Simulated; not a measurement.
# LiNbO$_{3}$: what the fields show

The calculation's input:

```
crystal:
  lattice:
    - [2.5724972167, 1.4852319606, 4.6195081888]
    - [-2.5724972167, 1.4852319606, 4.6195081888]
    - [0.0, -2.9704639211, 4.6195081888]
  atoms:
    - { symbol: Li, position: [0.3394801261, 0.357611796, 0.3331132114] }
    - { symbol: Li, position: [0.6339080944, 0.6157764245, 0.6402750091] }
    - { symbol: Nb, position: [0.1397113111, 0.1465971635, 0.1474167295] }
    - { symbol: Nb, position: [0.861363053, 0.8544772006, 0.8536576346] }
    - { symbol: O, position: [0.5668437549, 0.9493796336, 0.2231097034] }
    - { symbol: O, position: [0.2315451841, 0.5598333986, 0.9488859333] }
    - { symbol: O, position: [0.9471648174, 0.2315155393, 0.5597571631] }
    - { symbol: O, position: [0.4369690127, 0.0347651215, 0.7942375108] }
    - { symbol: O, position: [0.7858020301, 0.4439793691, 0.0352588218] }
    - { symbol: O, position: [0.0369799377, 0.7858316749, 0.4440556045] }
basis:
  ecutwfc: 520.0
kpoints:
  mp_grid: { grid: [6, 6, 6] }
hamiltonian:
  xc: lda
  pseudopotentials: { kind: paw, paw: { folder: soft_1 } }
scf:
  occupations: { method: gaussian, width: 0.05 }
output:
  forces: true
  stress: true
  eigenvalues: true
  write_density: true
  write_potential: true
  elf: true
  volumetric_format: npy
```

Command:

```sh
dft run input.yaml --threads 4 --pin off --max-ram 8192MiB --backend cpu --events-out ev --progress --plain --runs-dir out
```

Below, planes, directions and counts refer to the conventional cell (a = 5.14 Å, b = 5.14 Å, c = 5.49 Å, α = 62.07°, β = 62.07°, γ = 60.00°).

Space group P1; a point of a scan over the structure, not its minimum; not relaxed (largest force 0.7 eV/Å); PAW files of the earlier set (soft_1).

All numbers below come from DFT LDA, scalar-relativistic, plane waves, PAW.

In a PAW calculation such maps are meaningful between the atoms, not at the nuclei.

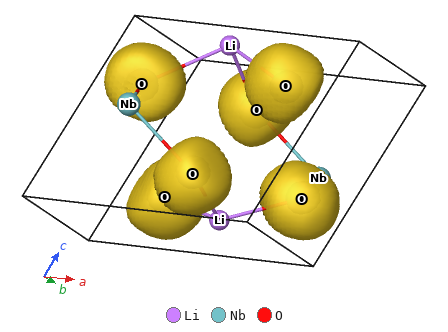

Figure 1. Isosurface of the electron localisation function at 0.7 (yellow), seen at an oblique angle. Only the valence region is drawn (cores and ρ < 0.01 e/Å³ removed). Sticks mark near contacts.

**Describe the localisation domains.**

The surface consists of six regions wrapped around O (the valence shell of each), counted in one cell of 10 atoms. Any copies at cell faces, edges or corners count once. Along the contacts the grid gives the following. Nb–O (1.86 Å): the ELF peaks at about 0.80 in the valence shell of O, 0.6 Å from its nucleus, and drops to about 0.30 between the two atoms. Li–O (1.93 Å): the ELF peaks at about 0.85 in the valence shell of O, 0.6 Å from its nucleus, and falls to about 0.05 next to Li: a closed-shell, largely ionic contact.

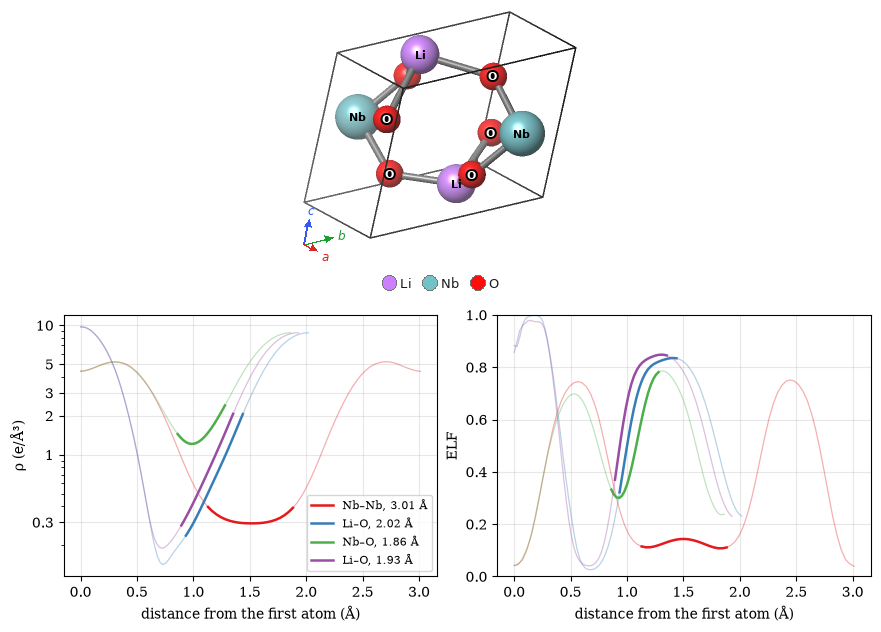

Figure 2. Valence charge density (pseudo) and ELF along straight lines between neighbouring atoms. Thin, pale parts lie inside the atomic spheres. The structure is drawn too.

**What can be read from the curves?**

Nb–Nb (3.01 Å): ρ is about 0.29 e/Å³ halfway; the ELF is about 0.15 at the midpoint: no localised pair shows between them.
Li–O (2.02 Å): ρ at the midpoint is about 0.31 e/Å³; the ELF peaks at about 0.85 in the valence shell of O, 0.6 Å from its nucleus, and falls to about 0 next to Li: a largely ionic contact.
Nb–O (1.86 Å): ρ is about 1.3 e/Å³ halfway; the ELF peaks at about 0.80 in the valence shell of O, 0.6 Å from its nucleus, and drops to about 0.30 between the two atoms.
Li–O (1.93 Å): the density is about 0.37 e/Å³ at the midpoint; the ELF peaks at about 0.85 in the valence shell of O, 0.6 Å from its nucleus, and falls to about 0.05 next to Li; a largely ionic contact.

**Does the calculation give a band gap?**

It is gapped, with a Kohn–Sham gap of 3.9 eV on the k-point mesh, an upper bound to the gap of this method.

Timing: the LDA single point behind this (10 atoms in its input) needed 22 s of wall time on 4 threads of Arm Neoverse V1, with a peak memory of 0.79 GiB. The host was shared, and the program was a development build.
